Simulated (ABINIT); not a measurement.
# Bands of C along high-symmetry lines

Diamond (C) in the cubic space group Fd3̄m, with a = 3.567 Å. The plot shows bands taken from a PBE calculation by ABINIT (a plane-wave cutoff of 1007 eV). Dots are the computed points. Zero is the top of the valence band.

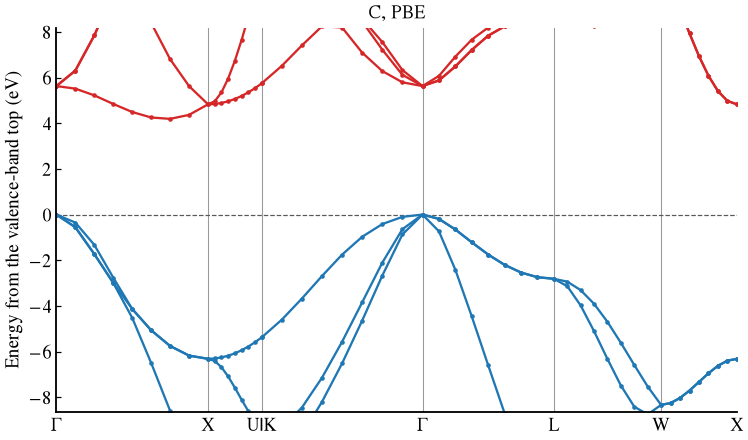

Along this path the valence-band top lies at Γ and the conduction-band bottom between X and Γ (about 25 % of the way from X). The gap between them is 4.19 eV and indirect; the smallest vertical gap is 5.63 eV, at Γ. PBE as a rule gives too small a gap, so the measured one is probably larger.

Wall times in the study that this comes from, which may hold more runs than are used here (ABINIT, PBE, C, 2 atoms, cutoff 37 Ha), all on 4 MPI ranks of Arm Neoverse V1, shared host:

| run | k-mesh | wall time |
| --- | --- | --- |
| SCF | 10×10×10 | 3.9 s |
| bands | – | 2.9 s |

Each time is that of one step. Some steps read the files of earlier runs, which need not all be listed here.
